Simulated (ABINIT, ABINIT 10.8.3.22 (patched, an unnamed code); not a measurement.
**NaF (Villiaumite): G0W0 on several meshes in ABINIT**

Wanted: mesh dependence and cost of G0W0 for NaF (Villiaumite).

Program: ABINIT 10.8.3.22 (patched build). Level of theory: PBEsol and many-body steps on it, plane waves. Results are calculated unless marked as measured.

## (1) Set-up

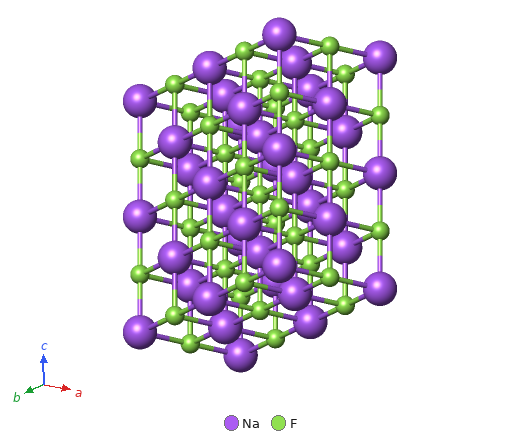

The cell as given, from a free direction (sodium purple, fluorine green). 1×2×2 cells are drawn. This picture shows the conventional cell, with its axes. Some periodic images of atoms are drawn too.

As a file:

```cif
data_structure
_symmetry_space_group_name_H-M 'Fm-3m'
_symmetry_Int_Tables_number 225
_cell_length_a 4.6400
_cell_length_b 4.6400
_cell_length_c 4.6400
_cell_angle_alpha 90.000
_cell_angle_beta 90.000
_cell_angle_gamma 90.000
_cell_volume 99.90
loop_
_atom_site_label
_atom_site_type_symbol
_atom_site_symmetry_multiplicity
_atom_site_Wyckoff_symbol
_atom_site_fract_x
_atom_site_fract_y
_atom_site_fract_z
_atom_site_occupancy
Na1 Na 4 a 0.00000 0.00000 0.00000 1
F1 F 4 b 0.50000 0.00000 0.00000 1
```

The cell and positions come from the Crystallography Open Database and are kept as given unless a step says otherwise.

## (2) Empty states on the mesh, 4×4×4 mesh, 90 bands

This step: ABINIT 10.8.3.22 (patched build); DFT, PBEsol, plane waves, norm-conserving pseudopotentials.

The sums over transitions need many empty states on a uniform mesh; this step solves for them.

Contents of run.abi:

```
acell 3*1.0 Angstrom
rprim 
  -0.000000000000 2.320000000000 2.320000000000
  2.320000000000 -0.000000000000 2.320000000000
  2.320000000000 2.320000000000 -0.000000000000
ntypat 2
znucl 11 9
natom 2
typat 1 2
xred 
  0.000000000000 0.000000000000 0.000000000000
  0.500000000000 0.500000000000 0.500000000000
pp_dirpath "pseudos"
pseudos "Na.upf, F.upf"
ecut 38
ngkpt 4 4 4
nshiftk 1
shiftk 0 0 0
kptopt 1
chksymbreak 0
iscf -2
irdden 1
istwfk *1
nband 90
nbdbuf 8
tolwfr 1e-09
nstep 60
prtvol 0
indata_prefix "in"
outdata_prefix "out"
tmpdata_prefix "tmp"
```

On the command line:

```sh
$ abinit run.abi > log
```

Numbers of over 12 decimals in the logs are rounded to 6 here.

The log of the run:

```text
.Version 10.8.3.22 of ABINIT. v10.8.2 released Aug 2026.

 Symmetries : space group Fm -3 m (#225); Bravais cF (face-center cubic)
[... echo of the input left out ...]
== DATASET  1 ==================================================================
-   mpi_nproc: 1, omp_nthreads: -1 (-1 if OMP is not activated)

--- !DatasetInfo
iteration_state: {dtset: 1, }
dimensions: {natom: 2, nkpt: 8, mband: 90, nsppol: 1, nspinor: 1, nspden: 1, mpw: 1917, }
cutoff_energies: {ecut:  38.0, pawecutdg:  -1.0, }
[...]
4.26576    4.26576    4.26576    4.47887    4.47887    4.50510    4.50510    4.50510
   4.59000    4.60142    4.60142    4.60142    4.63970    4.63970    4.66159    4.70974
   4.70978    4.71025
 prteigrs : prtvol=0 or 1, do not print more k-points.

== END DATASET(S) ==============================================================
================================================================================

 -outvars: echo values of variables after computation  --------
            nband          90
             nkpt           8
          spgroup         225
 [... the other variables as echoed above ...]

 Calculation completed.
```

The job ended after 22 s (1 MPI rank of Arm Neoverse V2, shared host; peak memory 0.08 GiB).

This step gave:

| Quantity | Value |
| --- | --- |
| gap | 6.181 eV |
| k of the valence top | 0, 0, 0 |
| k of the conduction bottom | 0, 0, 0 |
| least direct gap | 6.181 eV |
| k points computed | 8 |
| lowest point of the top converged band, above the valence top | 116.0911 eV |

On this mesh the gap is 6.181 eV.

The density comes from a self-consistent run that is not shown.

## (3) Screening, 4×4×4 mesh, 38 bands, screening to 141.5 eV

The RPA dielectric matrix is built and inverted for each q.

This step: RPA screening on PBEsol, plane waves, norm-conserving pseudopotentials.

Changes to run.abi since step 2:

```diff
@@ -20,10 +20,11 @@
 chksymbreak 0
-iscf -2
-irdden 1
 istwfk *1
-nband 90
-nbdbuf 8
-tolwfr 1e-09
-nstep 60
-prtvol 0
+occopt 1
+irdwfk 1
+optdriver 3
+nband 38
+ecuteps 5.2
+inclvkb 2
+awtr 1
+symchi 1
 indata_prefix "in"
```

On the command line:

```sh
$ abinit run.abi > log
```

The log of the run:

```text
.Version 10.8.3.22 of ABINIT. v10.8.2 released Aug 2026.

 Symmetries : space group Fm -3 m (#225); Bravais cF (face-center cubic)
[... echo of the input left out ...]
== DATASET  1 ==================================================================
-   mpi_nproc: 1, omp_nthreads: -1 (-1 if OMP is not activated)

--- !DatasetInfo
iteration_state: {dtset: 1, }
dimensions: {natom: 2, nkpt: 8, mband: 38, nsppol: 1, nspinor: 1, nspden: 1, mpw: 1917, }
cutoff_energies: {ecut:  38.0, pawecutdg:  -1.0, }
electrons: {nelect:   1.60000000E+01, charge:   0.00000000E+00, occopt:   1.00000000E+00, tsmear:   1.00000000E-02, }

 SCREENING: Calculation of the susceptibility and dielectric matrices

 Based on a program developped by R.W. Godby, V. Olevano, G. Onida, and L. Reining.
 Incorporated in ABINIT by V. Olevano, G.-M. Rignanese, and M. Torrent.
.Using double precision arithmetic ; gwpc =  8

[... cell and pseudopotentials left out ...]
--------------------------------------------------------------------------------

 ==== K-mesh for the wavefunctions ====
 Number of points in the irreducible wedge :     8
[... list of points left out ...]
 Together with 48 symmetry operations and time-reversal symmetry
 yields    64 points in the full Brillouin Zone.

 ==== Q-mesh for the screening function ====
 Number of points in the irreducible wedge :     8
[... list of points left out ...]
 Together with 48 symmetry operations and time-reversal symmetry
 yields    64 points in the full Brillouin Zone.

 setmesh: FFT mesh size selected  =    24x   24x   24
          total number of points  =        13824

 vcoul_init : cutoff-mode = AUXILIARY_FUNCTION
 q-points for optical limit:   1
     1)      0.000010    0.000020    0.000030

- screening: taking advantage of time-reversal symmetry
- Maximum band index for partially occupied states nbvw = 8
- Remaining bands to be divided among processors   nbcw = 30
- Number of bands treated by each node ~30

 Number of electrons calculated from density =   16.0000; Expected =   16.0000
 average of density, n =  0.094936
 r_s =    1.3599
 omega_plasma =   29.7215 [eV]

 calculating chi0 at frequencies [eV] :
  1    0.000000E+00    0.000000E+00
  2    0.000000E+00    2.972147E+01

--------------------------------------------------------------------------------
  q-point number  1        q = ( 0.000000, 0.000000, 0.000000) [r.l.u.]
--------------------------------------------------------------------------------
[... chi0 elements left out ...]
 For q-point:  0.000010 0.000020 0.000030
  dielectric constant =   1.8165
  dielectric constant without local fields =   1.9044

  Average fulfillment of the sum rule on Im[epsilon] for q-point    1 :     34.06  [%]
[... wings left out ...]
  q-point number  2        q = ( 0.250000, 0.000000, 0.000000) [r.l.u.]
--------------------------------------------------------------------------------
[... chi0 elements left out ...]
  Average fulfillment of the sum rule on Im[epsilon] for q-point    2 :     50.71  [%]

 [... 6 further q-points ...]
```

Wall time 8.5 s (1 MPI rank); peak memory 0.14 GiB.

Numbers from this step:

* ε∞ with local fields, on this mesh, along the program's q direction: 1.817
* the same without local fields: 1.904
* plasma frequency: 29.72 eV
* plane waves in the screening matrix: 113

Local fields lower ε∞ by 5 %. On a Γ-centred mesh this coarse the value itself is usually too large, while a short band sum pulls it down.

## (4) 4×4×4

The self-energy is evaluated for the states that the input lists, and the levels follow from it, in one-shot runs by the linearised quasiparticle equation.

This step: G0W0 on PBEsol, plane waves, norm-conserving pseudopotentials.

Changes to run.abi since step 3:

```diff
@@ -23,8 +23,15 @@
 irdwfk 1
-optdriver 3
+optdriver 4
 nband 38
+gwcalctyp 0
+ecutsigx 38
+symsigma 1
+nkptgw 1
+kptgw 
+  0.0000000000 0.0000000000 0.0000000000
+bdgw 
+  6 12
 ecuteps 5.2
-inclvkb 2
-awtr 1
-symchi 1
+irdscr 1
+ppmodel 1
 indata_prefix "in"
```

On the command line:

```sh
$ abinit run.abi > log
```

The log of the run:

```text
.Version 10.8.3.22 of ABINIT. v10.8.2 released Aug 2026.

 Symmetries : space group Fm -3 m (#225); Bravais cF (face-center cubic)
[... echo of the input left out ...]
== DATASET  1 ==================================================================
-   mpi_nproc: 1, omp_nthreads: -1 (-1 if OMP is not activated)

--- !DatasetInfo
iteration_state: {dtset: 1, }
dimensions: {natom: 2, nkpt: 8, mband: 38, nsppol: 1, nspinor: 1, nspden: 1, mpw: 1917, }
cutoff_energies: {ecut:  38.0, pawecutdg:  -1.0, }
electrons: {nelect:   1.60000000E+01, charge:   0.00000000E+00, occopt:   1.00000000E+00, tsmear:   1.00000000E-02, }

 SIGMA: Calculation of the GW corrections

 Based on a program developped by R.W. Godby, V. Olevano, G. Onida, and L. Reining.
 Incorporated in ABINIT by V. Olevano, G.-M. Rignanese, and M. Torrent.
.Using double precision arithmetic ; gwpc =  8

[... cell and pseudopotentials left out ...]
--------------------------------------------------------------------------------

 ==== K-mesh for the wavefunctions ====
 Number of points in the irreducible wedge :     8
[... list of points left out ...]
 Together with 48 symmetry operations and time-reversal symmetry
 yields    64 points in the full Brillouin Zone.

 ==== Q-mesh for screening function ====
 Number of points in the irreducible wedge :     8
[... list of points left out ...]
 Together with 48 symmetry operations and time-reversal symmetry
 yields    64 points in the full Brillouin Zone.

 vcoul_init : cutoff-mode = AUXILIARY_FUNCTION
 q-points for optical limit:   1
     1)      0.000010    0.000020    0.000030
 setmesh: FFT mesh size selected  =    36x   36x   36
          total number of points  =        46656

 Number of electrons calculated from density =   16.0000; Expected =   16.0000
 average of density, n =  0.094936
 r_s =    1.3599
 omega_plasma =   29.7215 [eV]

 === KS Band Gaps ===
  >>>> For spin  1
   Minimum direct gap =   6.1803 [eV], located at k-point      :   0.0000  0.0000  0.0000
   Fundamental gap    =   6.1803 [eV], Top of valence bands at :   0.0000  0.0000  0.0000
                                       Bottom of conduction at :   0.0000  0.0000  0.0000
 SIGMA fundamental parameters:
 PLASMON POLE MODEL  1
 number of plane-waves for SigmaX                 1917
 number of plane-waves for SigmaC and W            113
 number of plane-waves for wavefunctions          1917
 number of bands                                    38
 number of independent spin polarizations            1
 number of spinorial components                      1
 number of k-points in IBZ                           8
 number of q-points in IBZ                           8
 number of symmetry operations                      48
 number of k-points in BZ                           64
 number of q-points in BZ                           64
 number of frequencies for dSigma/dE                 9
 frequency step for dSigma/dE [eV]                0.25
 number of omega for Sigma on real axis              0
 max omega for Sigma on real axis  [eV]           0.00
 zcut for avoiding poles [eV]                     0.10

 EPSILON^-1 parameters (SCR file):
 dimension of the eps^-1 matrix on file            113
 dimension of the eps^-1 matrix used               113
 number of plane-waves for wavefunctions          1917
 number of bands                                    38
 number of q-points in IBZ                           8
 number of frequencies                               2
 number of real frequencies                          1
 number of imag frequencies                          1

 matrix elements of self-energy operator (all in [eV])

 Perturbative Calculation

--- !SelfEnergy_ee
iteration_state: {dtset: 1, }
kpoint     : [   0.000,    0.000,    0.000, ]
spin       : 1
KS_gap     :    6.180
QP_gap     :   10.453
Delta_QP_KS:    4.273
data: !SigmaeeData |
     Band     E0 <VxcDFT>   SigX SigC(E0)      Z dSigC/dE  Sig(E)    E-E0       E
        6  -1.485 -22.214 -30.058   4.736   0.822  -0.216 -24.769  -2.555  -4.039
        7  -1.485 -22.214 -30.058   4.736   0.822  -0.216 -24.769  -2.555  -4.039
        8  -1.485 -22.214 -30.058   4.736   0.822  -0.216 -24.769  -2.555  -4.039
        9   4.696  -9.609  -5.258  -2.450   0.904  -0.106  -7.890   1.718   6.414
       10  17.416  -7.362  -2.141  -2.922   0.905  -0.104  -5.280   2.082  19.498
       11  17.416  -7.362  -2.141  -2.922   0.905  -0.104  -5.280   2.082  19.498
       12  17.416  -7.362  -2.141  -2.922   0.905  -0.104  -5.280   2.082  19.498

== END DATASET(S) ==============================================================
================================================================================

 -outvars: echo values of variables after computation  --------
           etotal      0.0000000000E+00
            nband          38
             nkpt           8
          spgroup         225
 [... the other variables as echoed above ...]

 Calculation completed.
```

Wall time 2.9 s (1 MPI rank); peak memory 0.14 GiB.

Numbers from this step:

| Quantity | Value |
| --- | --- |
| G0W0 gap on the points computed | 10.45 eV |
| starting gap on the mesh | 6.181 eV |
| k of the valence top | 0, 0, 0 |
| k of the conduction bottom | 0, 0, 0 |
| Z at the valence top | 0.822 |
| Z at the conduction bottom | 0.904 |
| least direct G0W0 gap on the computed points | 10.45 eV |

The gap on the mesh goes from 6.18 eV to 10.45 eV, a correction of +4.27 eV.

## (5) Empty states on the mesh, 6×6×6 mesh, 42 bands

This step: DFT, PBEsol, plane waves, norm-conserving pseudopotentials.

Changes to run.abi since step 4:

```diff
@@ -15,3 +15,3 @@
 ecut 38
-ngkpt 4 4 4
+ngkpt 6 6 6
 nshiftk 1
@@ -20,18 +20,10 @@
 chksymbreak 0
+iscf -2
+irdden 1
 istwfk *1
-occopt 1
-irdwfk 1
-optdriver 4
-nband 38
-gwcalctyp 0
-ecutsigx 38
-symsigma 1
-nkptgw 1
-kptgw 
-  0.0000000000 0.0000000000 0.0000000000
-bdgw 
-  6 12
-ecuteps 5.2
-irdscr 1
-ppmodel 1
+nband 42
+nbdbuf 4
+tolwfr 1e-09
+nstep 60
+prtvol 0
 indata_prefix "in"
```

On the command line:

```sh
$ abinit run.abi > log
```

The log of the run:

```text
.Version 10.8.3.22 of ABINIT. v10.8.2 released Aug 2026.

 Symmetries : space group Fm -3 m (#225); Bravais cF (face-center cubic)
[... echo of the input left out ...]
== DATASET  1 ==================================================================
-   mpi_nproc: 1, omp_nthreads: -1 (-1 if OMP is not activated)

--- !DatasetInfo
iteration_state: {dtset: 1, }
dimensions: {natom: 2, nkpt: 16, mband: 42, nsppol: 1, nspinor: 1, nspden: 1, mpw: 1917, }
cutoff_energies: {ecut:  38.0, pawecutdg:  -1.0, }
[...]
1.71396    1.75774    1.86203    1.86203    1.88699    1.88699    1.88699    2.19636
   2.19636    2.32142    2.32142    2.32142    2.41339    2.41339    2.41339    2.59027
   2.59035    2.59102
 prteigrs : prtvol=0 or 1, do not print more k-points.

== END DATASET(S) ==============================================================
================================================================================

 -outvars: echo values of variables after computation  --------
            nband          42
             nkpt          16
          spgroup         225
 [... the other variables as echoed above ...]

 Calculation completed.
```

It took 15 s on 1 MPI rank; peak memory 0.08 GiB.

Numbers from this step:

```
gap                                                           : 6.181 eV
k of the valence top                                          : 0, 0, 0
k of the conduction bottom                                    : 0, 0, 0
least direct gap                                              : 6.181 eV
k points computed                                             : 16
lowest point of the top converged band, above the valence top : 61.9843 eV
```

On this mesh the gap is 6.181 eV.

[end of part 1 of 2]

[Paths, hosts, dates, memory and timing lines, banners, echoed tables and standing remarks are left out of the program output.]

[Logs are printed without paths, hosts, clocks, repeated set-up lines and the standing remarks that a program may print on its own settings, such as how far it seeks lower states.]

[Runs of the session that timed out or met a known fault of the program may be left out.]

[Hosts, paths, dates, database ids (printed as entryN), source tags and the programs' standing remarks are cut or masked in the printed files.]

[G0W0 gaps are taken among the corrected bands and points alone; a level outside them can change the order at an edge.]

[Where the unnamed code stands beside ABINIT at settings called matched, ABINIT's density can come from a denser mesh and the files from another edition; pairs whose starting gaps differed by over 0.03 eV were left out, so agreement reads better than it is.]
